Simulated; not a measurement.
# From PBEsol to G0W0: CdBr2 (layers cut from the bulk crystal), part 2 of 2

Aim: the quasiparticle gap of CdBr2 (layers cut from the bulk crystal), starting from PBEsol.

PBEsol, then G0W0 on it, plane waves, PAW. Known limits of the many-body steps: finite bands, screening cutoff and k mesh; no spin-orbit coupling in G0W0; d shells not analysed; screening cutoff under 40 eV in some runs.

So far. Step 3 (Bands along the symmetry lines): Over mesh and path the gap is 3.351 eV, direct, at k = Γ.

## Step 4: The quasiparticle correction

G0W0 replaces the xc potential by a self-energy built once from the orbitals of the start. Levels are corrected in the window of bands that the input names, at points of the mesh.

This step: G0W0 on PBEsol, plane waves, PAW.

Contents of input.yaml:

```yaml
crystal:
  lattice:
    - [3.9154684007, 0.0, 0.0]
    - [-1.9577342004, 3.3908951027, 0.0]
    - [0.0, 0.0, 29.5]
  atoms:
    - { symbol: Br, position: [0.0, 0.0, 0.446605206] }
    - { symbol: Cd, position: [0.3333333333, 0.6666666667, 0.5] }
    - { symbol: Br, position: [0.6666666667, 0.3333333333, 0.553394794] }
  periodic: [true, true, false]
kpoints:
  mp_grid: { grid: [6, 6, 1] }
hamiltonian:
  xc: pbesol
scf:
  occupations: { method: fixed }
  convergence: { dr2_threshold: 1.0e-10 }
gw:
  n_empty_bands: 466
  ecut_chi: 65.0
  qp_bands: [v2, c2]
  qp_kpoints: band_edges
  screening: { model: contour_deformation }
```

Launch:

```
> dft run input.yaml --threads 4 --pin off --max-ram 17510MiB --backend cpu --events-out ev --progress --plain --runs-dir out
```

Numbers of over 12 decimals in the logs are rounded to 6 here.

The log of the run:

```text
[...]
Crystal: 3 atoms, lattice volume = 391.670 Å³
Basis set: ecut = 420 eV, 7755 PW (Γ)
Bands: 21, of which v1, the nominal top of the filled ones, is band 17 counted from 1 (16 counted from 0)
Symmetry: 12 space group operations
[...]
k-points: 7 of 36
[...]
SCF iter   1: F=—  HF=-13659.561608 eV  |F-HF|=—  |Δ(HF+E_count)|=         —  Δρ=1.61e-3  dr2=1.19e-2  ethr=1.77e-3  ⟨swp⟩=7.9  Hψ=894  notcnv=0  defer=15
[...]
SCF iter   8: F=-13659.559979 eV  HF=-13659.559979 eV  |F-HF|=4.00e-11  |Δ(HF+E_count)|=  6.58e-10  Δρ=2.06e-7  dr2=8.14e-11  ethr=1.00e-12  ⟨swp⟩=17.4  Hψ=1239  notcnv=0
SCF 1 converged in 8 iterations: F = -13659.559979 eV  dr2 = 8.14e-11
[...]
G₀W₀ screening: q 1/7
[... further progress lines ...]
SCF converged after 8 iterations
Free energy (F): -13659.559979 eV
[...]
Internal energy: -13659.559979 eV  (E = F + TS)
E sigma→0 (E₀):  -13659.559979 eV
Fermi energy:    -7.096912 eV
[...]
--- Band table (eV; the first three rows and the last of 7) ---
  k-point 0: bands = [... 13 lower, -7.5651, -7.5651, -7.0969, -7.0969, -3.7457, -1.8498 (-1.8498°), -0.2753, -0.1682]
  k-point 1: bands = [... 13 lower, -7.9353, -7.8265, -7.7588, -7.1449, -3.0352, -0.9825 (-0.9825°), -0.1698, 0.0236]
  k-point 2: bands = [... 13 lower, -8.5886, -8.3104, -7.5967, -7.2322, -2.9673, -1.0532, 0.6096, 0.9190]
  k-point 6: bands = [... 13 lower, -9.4580, -9.1786, -7.6421, -7.6421, -2.6606, 0.2223, 0.2223, 2.1262]
  ° read free of the cell's end (the report's vacuum.weakly_bound_levels)
--- G₀W₀: contour deformation, 6 samples at zero and on the imaginary axis and 3 off it, 36 q-points, 466 empty bands' worth ---
  eigenvalues of the whole cell's RPA ε∞ on this k-mesh (on a slab, of 1 + 4πα/V) = 1.1508, 1.6967, 1.6967; static W/v taken at q = 0 is 0.724688
  bands read: the sum over 483 bands ends inside a degenerate multiplet in 1 slot, whose members it reads at an even weight; the widest, k=0: bands 483 to 484 (counted from 1) at 1/2 each
  gw.qp_kpoints: band_edges: 7 of 7 stored k-points solved, in 1 pass; an edge of the gap read off the rows below is read off those points alone
    ik  band        ε_KS         Σx   Σc(E_QP)       V_xc       Z   E_QP_lin       E_QP  E_QP is
     0    16     -7.0969   -21.5413     2.3164   -18.1254  0.7839    -8.2170    -8.1963  root
     0    17     -7.0969   -21.5413     2.3164   -18.1254  0.7839    -8.2170    -8.1963  root
     0    18     -3.7457    -9.3467    -2.9224   -13.3964  0.8290    -2.6053    -2.6184  root
     0    19     -1.8498    -5.9921    -3.2591   -10.2861  0.8348    -0.8018    -0.8149  root
     1    16     -7.7588   -20.3357     2.4083   -16.7358  0.7779    -8.9793    -8.9503  root
     1    17     -7.1449   -21.2510     2.3074   -17.8379  0.7831    -8.2716    -8.2504  root
     1    18     -3.0352   -10.4457    -3.0916   -14.7986  0.8181    -1.7547    -1.7739  root
     1    19     -0.9825    -5.9586    -3.2475   -10.2414  0.8315     0.0683     0.0527  root
     2    16     -7.5967   -20.5322     2.4564   -16.8595  0.7778    -8.8427    -8.8130  root
     2    17     -7.2322   -21.2399     2.3443   -17.7707  0.7821    -8.3795    -8.3570  root
     2    18     -2.9673   -10.0312    -3.2990   -14.6413  0.8155    -1.6347    -1.6563  root
     2    19     -1.0532    -5.8946    -3.2329   -10.1726  0.8322     0.0072    -0.0082  root
     3    16     -7.4873   -21.0409     2.4656   -17.3665  0.7796    -8.7246    -8.6961  root
     3    17     -7.2730   -21.3191     2.3689   -17.8159  0.7818    -8.4304    -8.4073  root
     3    18     -3.3351    -9.4589    -3.2106   -13.9238  0.8203    -2.0625    -2.0810  root
     3    19     -1.1307    -6.1957    -3.3025   -10.5826  0.8293    -0.0305    -0.0464  root
     4    16     -7.6171   -20.6665     2.3974   -17.0992  0.7787    -8.8138    -8.7870  root
     4    17     -7.4698   -20.5797     2.3897   -17.0111  0.7796    -8.6753    -8.6487  root
     4    18     -2.6287   -10.9748    -3.3598   -15.7172  0.8090    -1.2199    -1.2462  root
     4    19     -0.3294    -5.3360    -3.0122    -9.3162  0.8359     0.6539     0.6385  root
     5    16     -7.6870   -20.6566     2.4520   -17.0092  0.7773    -8.9113    -8.8823  root
     5    17     -7.4391   -20.9483     2.4300   -17.3284  0.7799    -8.6562    -8.6291  root
     5    18     -2.8509   -10.2437    -3.3133   -14.8937  0.8131    -1.4910    -1.5143  root
     5    19     -0.3973    -6.6234    -3.3867   -11.1462  0.8220     0.7608     0.7387  root
     6    16     -7.6421   -20.6727     2.4710   -16.9931  0.7772    -8.8803    -8.8507  root
     6    17     -7.6421   -20.6727     2.4710   -16.9931  0.7772    -8.8803    -8.8507  root
     6    18     -2.6606   -10.4064    -3.3765   -15.1525  0.8104    -1.2653    -1.2911  root
     6    19      0.2223    -6.7471    -3.5403   -11.4669  0.8121     1.4276     1.4018  root
```

The job ended after 2.4 min (4 threads of Arm Neoverse V2, shared host; peak memory 3 GiB; 9.4 min of CPU time).

Numbers from this step:

```
bands summed                                    : 483
plane waves in the screening matrix             : 501
q-points in the mesh                            : 36
G0W0 gap over the corrected points              : 5.578 eV
k of the valence top                            : 0, 0, 0
k of the conduction bottom                      : 0, 0, 0
starting gap on the mesh                        : 3.351 eV
Z at the valence top                            : 0.7839
Z at the conduction bottom                      : 0.8290
least direct G0W0 gap over the corrected points : 5.578 eV
```

Over all 7 irreducible mesh points the G0W0 gap is 5.578 eV, direct, at k = Γ. The PBEsol gap of this run on the mesh is 3.351 eV. The two states that bound the G0W0 gap lie that far apart at the start, so the correction of the gap is 5.578 − 3.351 = +2.227 eV.

Labels follow the order of the start: v1 is the top filled band, c1 the lowest empty one; levels that stay degenerate share a row, the window can cut a multiplet, doubted levels are not marked in this list, bands outside the window were not corrected, and the list may be a part of the corrected levels. The levels before and after the correction (eV, zero at the valence-band top of each column):

```
           conduction bottom  valence top
Kohn-Sham               3.35         0.00
     G0W0               5.58         0.00
```

```
             level  occupation  energy (eV)
Kohn-Sham  Γ v2-v1           2        0.000
Kohn-Sham     Γ c1           0        3.351
Kohn-Sham     Γ c2           0        5.247
     G0W0  Γ v2-v1           2        0.000
     G0W0     Γ c1           0        5.578
     G0W0     Γ c2           0        7.381
```

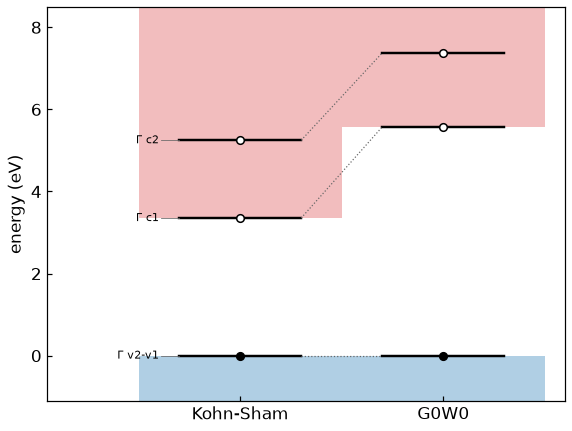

Levels before and after the correction. Shaded: valence and conduction bands. Filled marks are occupied levels, open marks empty ones.

The parts of the quasiparticle energy for the two states that bound the G0W0 gap, in eV on the run's own scale (QP = start + Σx + Σc − Vxc, with Σc at the quasiparticle energy):

```
             edge  k  band   start       Σx      Σc      Vxc      Z      QP
      valence top  Γ    16  −7.097  −21.541   2.316  −18.125  0.784  −8.196
conduction bottom  Γ    18  −3.746   −9.347  −2.922  −13.396  0.829  −2.618
```

## Step 5: Spin-orbit coupling

This run has two-component orbitals with spin-orbit coupling.

This step: DFT, PBEsol with spin-orbit coupling, plane waves, PAW.

input.yaml, the sections that differ from step 4:

```yaml
kpoints:
  mp_grid: { grid: [6, 6, 1] }
  band_path:
    path: [[0.0, 0.0, 0.0], [0.5, 0.0, 0.0], [0.3333333333, 0.3333333333, 0.0]]
    npoints: 1
scf:
  occupations: { method: fixed }
  n_extra_bands: 10
magnetization:
  noncollinear: true
  spin_orbit: true
output:
  eigenvalues: true
  forces: true
  stress: true
# crystal, hamiltonian: as in step 4
# gw: removed
```

The log of the run:

```text
[...]
non-collinear run that drives no moment, with spin-orbit: no starting moment large enough to seed its density (crystal.atoms[].spin), no starting occupations that ask for one, no magnetisation constraint and no magnetic field, so the semilocal B_xc is pinned to zero
Crystal: 3 atoms, lattice volume = 391.670 Å³
Basis set: ecut = 420 eV, 7755 PW (Γ), exchange–correlation on 54×54×400 points (8 copies of the dense FFT grid, shifted against one another)
Bands: 44, of which v1, the nominal top of the filled ones, is band 34 counted from 1 (33 counted from 0)
Symmetry: 12 space group operations + 12 with time reversal
[...]
k-points: 7 of 36
Projection manifold: j_resolved (fully-relativistic pseudo-atomic orbitals)
[...]
SCF iter   1: F=—  HF=-13663.339051 eV  |F-HF|=—  |Δ(HF+E_count)|=         —  Δρ=1.19e-2  dr2=1.34e0  dr2_m=0.00e0 (ungated)  ethr=3.10e-3  |M|=0.00e0 ∫|m|=0.00e0 μB  |m|>n=0.0e0 m-floor=0.0e0 τ_xc=0.0e0  β_m=0.30  ⟨swp⟩=11.1  Hψ=789  notcnv=0  defer=42
[...]
SCF iter   8: F=-13662.905344 eV  HF=-13662.905344 eV  |F-HF|=9.45e-9  |Δ(HF+E_count)|=   8.97e-9  Δρ=1.38e-6  dr2=1.29e-8  dr2_m=0.00e0 (ungated)  ethr=2.94e-10  |M|=0.00e0 ∫|m|=0.00e0 μB  |m|>n=0.0e0 m-floor=0.0e0 τ_xc=0.0e0  ⟨swp⟩=32.6  Hψ=1584  notcnv=0
SCF 1 converged in 8 iterations: F = -13662.905344 eV  dr2 = 1.29e-8
[...]
SCF converged after 8 iterations
Magnetization: |M| = 0.0000 μB,  M = (+0.0000, +0.0000, +0.0000) μB
Absolute magnetization: 0.0000 μB (∫|m|)
  site 0: m = (+0.0000, +0.0000, +0.0000) μB, |m| = 0.0000 μB  (R = 1.14 Å)
  site 1: m = (+0.0000, +0.0000, +0.0000) μB, |m| = 0.0000 μB  (R = 1.14 Å)
  site 2: m = (+0.0000, +0.0000, +0.0000) μB, |m| = 0.0000 μB  (R = 1.14 Å)
Free energy (F): -13662.905344 eV
[...]
Internal energy: -13662.905344 eV  (E = F + TS)
E sigma→0 (E₀):  -13662.905344 eV
Fermi energy:    -6.931803 eV
[...]
--- Forces (eV/Å), atoms counted from 1 ---
  atom   1  Br    -0.00000000    -0.00000000    -0.03439585
  atom   2  Cd     0.00000000     0.00000000     0.00000000
  atom   3  Br     0.00000000     0.00000000     0.03439585
  max |Σ_I F_I| component: 1.85e-17 eV/Å
--- 2D stress c σ (N/m, compression-positive) ---
        0.597294       0.000000       0.000000
        0.000000       0.597294       0.000000
        0.000000       0.000000       0.000000
  P = ½ c Tr σ = 0.5973 N/m
--- Band table (eV; the first three rows and the last of 7) ---
  k-point 0: bands = [... 30 lower, -7.2607, -7.2607, -6.9318, -6.9318, -3.7377, -3.7377, -1.8567 (-1.8567°), -1.8567 (-1.8567°), ... 6 higher]
  k-point 1: bands = [... 30 lower, -7.6520, -7.6520, -7.1126, -7.1126, -3.0282, -3.0282, -0.9941 (-0.9941°), -0.9941 (-0.9941°), ... 6 higher]
  k-point 2: bands = [... 30 lower, -7.6353, -7.6353, -7.1784, -7.1784, -2.9615, -2.9615, -1.0583, -1.0583, ... 6 higher]
  k-point 6: bands = [... 30 lower, -7.6760, -7.6760, -7.5819, -7.5819, -2.6567, -2.6567, 0.1686, 0.1686, ... 6 higher]
  ° read free of the cell's end (the report's vacuum.weakly_bound_levels)
```

Elapsed: 8.9 s, on 4 threads; peak memory 1.3 GiB.

This step gave:

| Item | Value |
| --- | --- |
| gap | 3.194 eV |
| valence top at | Γ |
| conduction bottom at | Γ |
| least direct gap | 3.194 eV |
| cell height | 29.5 Å |
| thickness between outer atoms | 3.150 Å |
| ionisation potential (top face) | 6.932 eV |
| electron affinity (top face) | 3.738 eV |

Over mesh and listed points the gap is 3.194 eV, direct, at k = Γ. PBEsol+SOC against PBEsol: 3.194 − 3.351 = −0.157 eV, with the same mesh, set of files (read in its fully relativistic form for the spin-orbit run) and cutoff, and both edges at the same k points. The spin-orbit run sees mesh and listed points alone, so its gap is an upper bound: the coupling can move an edge off these points, and the change over the zone, its sign included where it is small, is not known.

## Step 6: The runs together

Each gap is the least one over the points named; times are wall times on shared hosts, not benchmarks. A G0W0 time includes the run's own self-consistent start. Runs with listed points see these and the mesh alone, so an edge that moves elsewhere is missed. Rows marked * are further runs, not shown as steps, whose inputs differ from the G0W0 step on the same start in the columns given; solver thresholds can differ too.

```
       level   mesh       files, cutoff  bands summed, screening                         points  gap (eV)  valence top  conduction bottom  least direct gap (eV)     time
      PBEsol  6×6×1  soft_2 PAW, 420 eV                        -                  mesh and path     3.351            Γ                  Γ                  3.351    2.7 s
  PBEsol+SOC  6×6×1  soft_2 PAW, 420 eV                        -         mesh and listed points     3.194            Γ                  Γ                  3.194    8.9 s
G0W0@PBEsol*  6×6×1  soft_2 PAW, 420 eV               209, 36 eV  all 7 irreducible mesh points     5.606            Γ                  Γ                  5.606     31 s
 G0W0@PBEsol  6×6×1  soft_2 PAW, 420 eV               483, 65 eV  all 7 irreducible mesh points     5.578            Γ                  Γ                  5.578  2.4 min
```

## Step 7: What came out

| Quantity | Value |
| --- | --- |
| PBEsol gap over mesh and path | 3.351 eV, direct, at k = Γ |
| G0W0@PBEsol gap over all 7 irreducible mesh points | 5.578 eV, direct, at k = Γ |
| PBEsol+SOC gap over mesh and listed points | 3.194 eV |
| GW settings | 6×6×1 mesh, 466 empty bands, screening to 65 eV |
| known limits | finite bands, screening cutoff and k mesh; no spin-orbit coupling in G0W0; d shells not analysed; screening cutoff under 40 eV in some runs |

Over all 7 irreducible mesh points the G0W0 gap is 5.578 eV, direct, at k = Γ. The PBEsol gap of this run on the mesh is 3.351 eV. The two states that bound the G0W0 gap lie that far apart at the start, so the correction of the gap is 5.578 − 3.351 = +2.227 eV. The valence state moves by −8.196 − (−7.097) = −1.099 eV and the conduction state by −2.618 − (−3.746) = +1.128 eV, on the run's own scale; with 209 bands the edge states move by −0.894 and +1.361 eV, so the split between the edges depends on the bands and cutoff. Both edges that PBEsol shows over mesh and path lie at k points where levels were corrected. Levels at other points were not corrected, so a lower G0W0 gap elsewhere in the zone is not ruled out. From 209 bands and 36 eV to 483 bands and 65 eV the gap moves by 5.578 − 5.606 = −0.028 eV; bands and screening cutoff rise together, so their parts are not told apart. Two runs can't test a law of convergence, so the limit is not known. PBEsol+SOC against PBEsol: 3.194 − 3.351 = −0.157 eV, with the same mesh, set of files (read in its fully relativistic form for the spin-orbit run) and cutoff, and both edges at the same k points. The spin-orbit run sees mesh and listed points alone, so its gap is an upper bound: the coupling can move an edge off these points, and the change over the zone, its sign included where it is small, is not known. What spin-orbit coupling does to the G0W0 levels was not computed, so no sum with the G0W0 gap is formed. The G0W0 runs are scalar-relativistic. One-shot GW is known to converge slowly in bands for compounds with shallow d shells. The cell holds Cd; the filling of the d shell and its place against the gap were not analysed here. No pair of G0W0 runs that differ in the mesh alone is shown (6×6×1 is a supercell whose nearest images lie 23 Å apart), so the error from the mesh is not known here. G0W0 is shown with one set of atomic data (soft_2 PAW), so the error from the files is not known here. A screening cutoff under 40 eV is crude: G0W0@PBEsol with 209 bands at 36 eV.

[Paths, hosts, dates, memory and timing lines, banners, echoed tables and standing remarks are left out of the program output.]

[Logs are printed without paths, hosts, clocks, repeated set-up lines and the standing remarks that a program may print on its own settings, such as how far it seeks lower states.]

[Runs of the session that timed out or met a known fault of the program may be left out.]

[Cells called generated may have been cut or substituted from an entry of the Crystallography Open Database or the Materials Project.]

[Hosts, paths, dates, database ids (printed as entryN), source tags and the programs' standing remarks are cut or masked in the printed files.]
